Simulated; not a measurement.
# The complex V_Zn-H1 in ZnSe (F-43m) at charge −1, part 2 of 2

Wanted: the geometry of V_Zn-H1 at charge −1 in ZnSe (F-43m), and the states that it brings. We take a cell of 64 host atoms with 1 Zn taken out and 1 H put in.

Plane-wave PAW DFT, LDA; relaxation and single points of a defect supercell at fixed charge in a uniform background.

So far. Step 2 (Geometry, LDA): Neighbours of the added atoms: H64: Se8 1.50, Se53 2.78, Se31 2.78 Å.

### 3. Single point on the relaxed structure

Level of this step: plane-wave PAW DFT, LDA; single point of a charged defect supercell on the structure relaxed with LDA.

The relaxed structure is kept and the sampling changed to a 2×2×2 shifted mesh. This run also reports how far each state near the gap is spread.

The sampling is now a 2×2×2 shifted mesh.

File qm1.point/input.yaml:

```yaml
crystal:
  checkpoint: "../qm1.relax_smeared.run"
  host: checkpoint
total_charge: -1
basis:
  ecutwfc: 420
  xc_grid: 2
hamiltonian:
  xc: lda
kpoints:
  mp_grid: { grid: [2, 2, 2], shift: [0.5, 0.5, 0.5] }
scf:
  occupations: { method: fermi_dirac, width: 0.01 }
  max_iter: 100
output:
  forces: true
  eigenvalues: true
  charged_corrections:
    epsilon: 7.35
    static_epsilon: 9.84
    defect_position: [0.5, 0.5, 0.5]
  eigenstates: { localisation: true }
  populations: true
  band_densities: [{ bands: [v1, v1] }, { bands: [c1, c1] }]
  write_density: true
  write_potential: true
  volumetric_format: npy
checkpoint:
  write: "../qm1.point.run"
  compress: false
  write_wavefunctions: false
  write_every: 100000
```

On the command line:

```
$ dft run input.yaml --threads 4 --pin off --max-ram 14131MiB --backend cpu --events-out ev --progress --plain --runs-dir out
```

Numbers of over 12 decimals in the logs are rounded to 6 here.

Log:

```text
[...]
Warning: at least one further symmetry operation maps every atom of the structure, as the run holds it, onto an atom to within 2.70e-5 (fractional), and is not used: no operation is sought that the atoms, as the run holds them, miss by more than 2.00e-5, [...]
crystal.checkpoint: the structure is that of <dir>, a `relax` run, at its step 6: its result, under lda at a charge of -1 e; 64 atoms read, 0 with a starting moment; no density is read with it (checkpoint.read); crystal.structure_sha256 for this input is
[...]
Crystal: 64 atoms, lattice volume = 1379.774 Å³
Basis set: ecut = 420 eV, 27081 PW (Γ), exchange–correlation on 150×150×150 points (8 copies of the dense FFT grid, shifted against one another)
Bands: 532, of which v1, the nominal top of the filled ones, is band 443 counted from 1 (442 counted from 0)
Symmetry: 1 space group operations
[...]
k-points: 4 of 8 (time reversal used)
[...]
SCF iter   1: F=—  HF=-272947.336746 eV  |F-HF|=—  |Δ(HF+E_count)|=         —  Δρ=9.51e-3  dr2=6.99e-1  ethr=1.77e-3  ⟨swp⟩=6.0  Hψ=8272  notcnv=0  defer=45
[...]
SCF iter   9: F=-272947.066399 eV  HF=-272947.066399 eV  |F-HF|=1.04e-8  |Δ(HF+E_count)|=   1.64e-7  Δρ=2.75e-6  dr2=8.70e-8  ethr=1.13e-11  ⟨swp⟩=15.0  Hψ=20231  notcnv=0
SCF 1 converged in 9 iterations: F = -272947.066399 eV  dr2 = 8.70e-8
[...]
SCF converged after 9 iterations
Free energy (F): -272947.066399 eV
[...]
Internal energy: -272947.066399 eV  (E = F + TS)
E sigma→0 (E₀):  -272947.066399 eV
Fermi energy:    8.189517 eV
[...]
--- Forces (eV/Å), atoms counted from 1 ---
  atom   1  Zn     0.00051808     0.00053217    -0.00053118
  atom   2  Zn     0.00661640    -0.00221773     0.00220093
  [... 5 atoms left out ...]
  atom   8  Se    -0.03849605    -0.03864584     0.03868748
  [... 22 atoms left out ...]
  atom  31  Se     0.05542388    -0.03535900     0.03532516
  [... 14 atoms left out ...]
  atom  46  Se    -0.03553708    -0.03516081    -0.05545445
  [... 3 atoms left out ...]
  atom  50  Zn    -0.01062643    -0.01268844    -0.00969664
  atom  51  Zn     0.00975396    -0.01258960     0.01057243
  [... 1 atom left out ...]
  atom  53  Se    -0.03533330     0.05556155     0.03539198
  [... 3 atoms left out ...]
  atom  57  Zn     0.00596412     0.00943842    -0.00936051
  atom  58  Zn     0.00940816     0.00943031    -0.00600092
  atom  59  Zn     0.00943037     0.00592306    -0.00940007
  [... 4 atoms left out ...]
  atom  64  H      0.08494445     0.08518236    -0.08489618
  max |Σ_I F_I| component: 3.04e-6 eV/Å
--- Charged-cell corrections in eV (Makov–Payne, q = -1.000 e, ε = 7.350 of the electrons, 9.840 with the ions) ---
[...]
E_corr1          = +0.249653  (monopole, q²α_M/2εL)
  F Makov-Payne    = n/a  (the rows are of the electrons' constant alone; dft place-levels tells what screens the charge)
[...]
--- Band table (eV) ---
[...]
[... further k-points left out ...]
--- Löwdin populations: 64 sites ---
  site symbol       q [e]
     0     Zn     10.7665
     1     Zn     10.7668
  [... 5 atoms left out ...]
     7     Se     16.6136
  [... 22 atoms left out ...]
    30     Se     16.9884
  [... 14 atoms left out ...]
    45     Se     16.9884
  [... 3 atoms left out ...]
    49     Zn     10.7749
    50     Zn     10.7749
  [... 1 atom left out ...]
    52     Se     16.9884
  [... 3 atoms left out ...]
    56     Zn     10.7734
    57     Zn     10.7734
    58     Zn     10.7734
  [... 4 atoms left out ...]
    63      H      0.8502
  spilling = 0.007465 (of n_electrons = 886.000000)
--- Band densities, each state counted as filled ---
  window                                       electrons  max residual (eV)  cut levels
  bands: [v1, v1]                               2.000000             2.8e-9           1
  bands: [c1, c1]                               2.000000             3.5e-5           0
```

The job ended after 5.4 min (4 threads of Arm Neoverse V2, shared host; peak memory 8.8 GiB; 21 min of CPU time).

Under LDA at a 2×2×2 shifted mesh the largest force component on this structure is 0.09 eV/Å.

From eigenstates.tsv, first k-point; energies on the run's zero. The participation number counts the atoms that a state is spread over, of 64; bands count from 0.

```csv
spin,band,energy (eV),occupation,participation,largest share on,share
both,437,6.335,2.00,33.5,Se22,0.08
both,438,6.535,2.00,41.7,Se16,0.04
both,439,6.639,2.00,30.3,Se53,0.11
both,440,6.639,2.00,30.3,Se46,0.10
both,441,7.018,2.00,22.6,Se53,0.15
both,442,7.018,2.00,22.5,Se46,0.14
both,443,9.356,0.00,60.4,Zn12,0.02
both,444,9.609,0.00,58.4,Zn2,0.03
both,445,10.097,0.00,55.6,Zn1,0.03
both,446,10.159,0.00,59.4,Zn36,0.03
both,447,10.159,0.00,59.4,Zn35,0.03
```

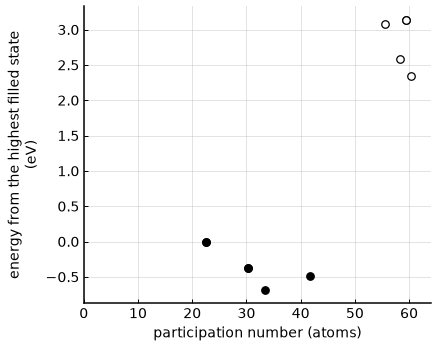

States next to the filling edge at the first k-point: energy against spread. Filled marks are occupied, open marks empty.

Under LDA at the first k-point of a 2×2×2 shifted mesh, the highest filled state is spread over 23 of 64 atoms, and the lowest empty one, 2.34 eV above it, is spread over 60 of 64 atoms.

Valence electrons by atom (Löwdin), nearest atoms first, with the excess over far atoms of the same element, which can also hold differences between inequivalent host sites (the log counts sites from 0):

```
atom  distance from the centre (Å)  electrons  excess
 H64                          1.08      0.850       -
Se53                          2.23     16.988  -0.050
Se46                          2.24     16.988  -0.050
Se31                          2.24     16.988  -0.050
 Se8                          2.58     16.614  -0.425
Zn59                          3.84     10.773   0.007
Zn58                          3.84     10.773   0.007
Zn57                          3.84     10.773   0.007
```

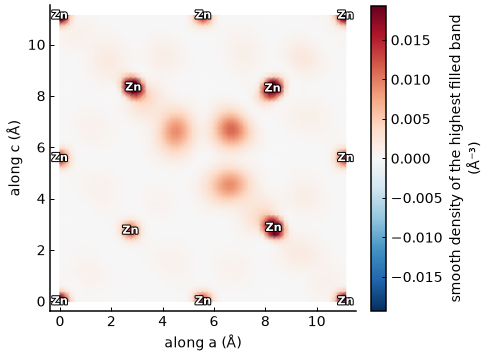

Smooth density of the highest filled band in the ac plane at fractional y = 0.500, through the centre, with atoms of Zn within 0.45 Å of it.

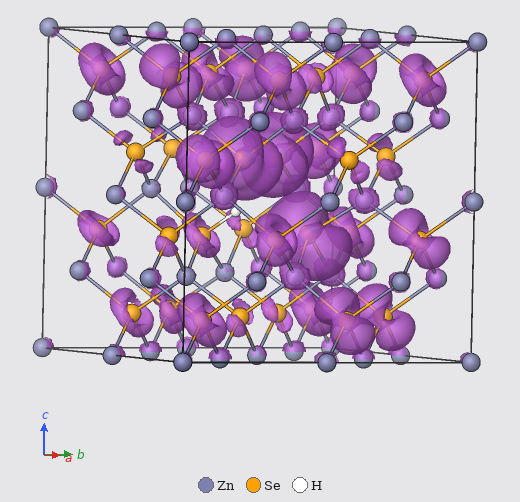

Surfaces of smooth density of the highest filled band = ±0.0053 Å⁻³, which hold about 50 % of the integral of its size. The two colours are the two signs. Bonds to atoms that aren't drawn are left out.

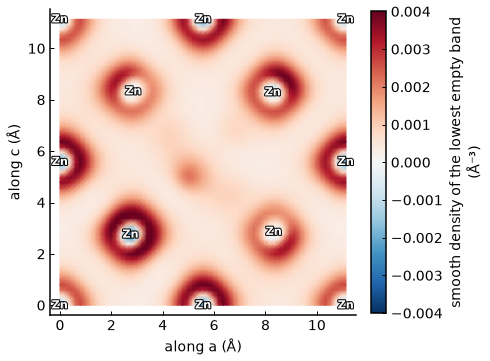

Smooth density of the lowest empty band in the ac plane at fractional y = 0.500, through the centre, with atoms of Zn within 0.45 Å of it.

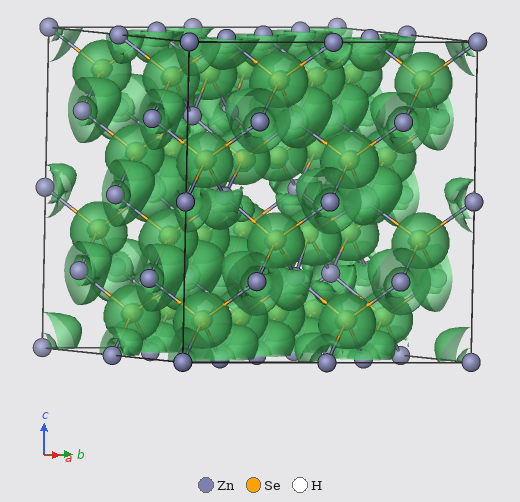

Surfaces of smooth density of the lowest empty band = ±0.0022 Å⁻³, which hold about 50 % of the integral of its size. The two colours are the two signs. Bonds to atoms that aren't drawn are left out.

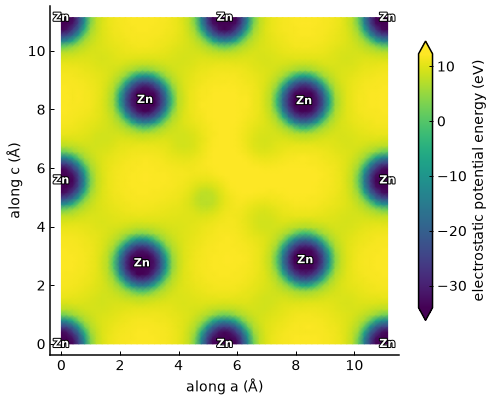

Electrostatic potential energy in the ac plane at fractional y = 0.500, through the centre, with atoms of Zn within 0.45 Å of it. With pseudopotentials it is smooth inside the atoms' cores, unlike the true potential.

From the caveats of place-levels on the LDA run of this state at a 2×2×2 shifted mesh, each cut to its opening words:

- charge −1: it parts from the run at its places by a charge that spreads by about 3.5 Å along one vector (1.9 Å or more is wide), by its potential at epsilon 7.35, taken [...]
- charge −1: its displacements don't fall off away from the defect: farther atoms stand 0.016 Å off the host's places

### 4. Results

```
charge                                                                 : −1
total moment                                                           : none, the run has no spin polarisation
energy gained in the first finished relaxation of this state as set up : 1.06 eV, from the start as set up
largest displacement from the places given at the start                : 0.17 Å
atoms nearest to the centre                                            : H 1.08, Se 2.23, Se 2.24, Se 2.24, Se 2.58, Zn 3.84, Zn 3.84, Zn 3.84, Zn 3.86, Zn 3.87, Zn 3.87, Zn 3.87, Zn 3.87, Zn 3.87 Å
highest filled state at the first k-point                              : spread over 23 of 64 atoms
lowest empty state at the first k-point                                : 2.34 eV above it, spread over 60 of 64 atoms
```

**Reading.** At charge −1 the cell relaxes by 1.06 eV from its start (a figure that depends in part on that start) in its first finished relaxation; after the last one (LDA) atoms stand up to 0.17 Å from the places given at the start; at the first k-point the highest filled state is spread over 23 of 64 atoms and the lowest empty one lies 2.34 eV above it. place-levels (LDA) holds charge −1 at 0 μB, and puts (0/−1) at 0.11 eV above the valence top, with a gap of 1.25 eV. The energy fell by 1.057 eV from the randomly displaced start; against the sites as typed, Se31 ends farthest off, by 0.17 Å, once the mean shift is taken out. Against a neutral run at the same places, place-levels reads the difference in charge as wide (3.50 Å where it is widest against the cell, wide from 1.93 Å); the carrier so read can be that of either run. What this leaves open: LDA makes the gap too small and tends to spread out bound carriers.

[Logs are printed without paths, hosts, clocks, repeated set-up lines and the standing remarks that a program may print on its own settings, such as how far it seeks lower states.]

[Hosts, paths, dates, database ids (printed as entryN), source tags and the programs' standing remarks are cut or masked in the printed files.]

[A defect's name tells the site on which it was built; relaxed atoms can leave that site.]

[For some hosts the program warned that the k-mesh of the response run may be too coarse for force constants and the static dielectric constant; such warnings are not shown here.]
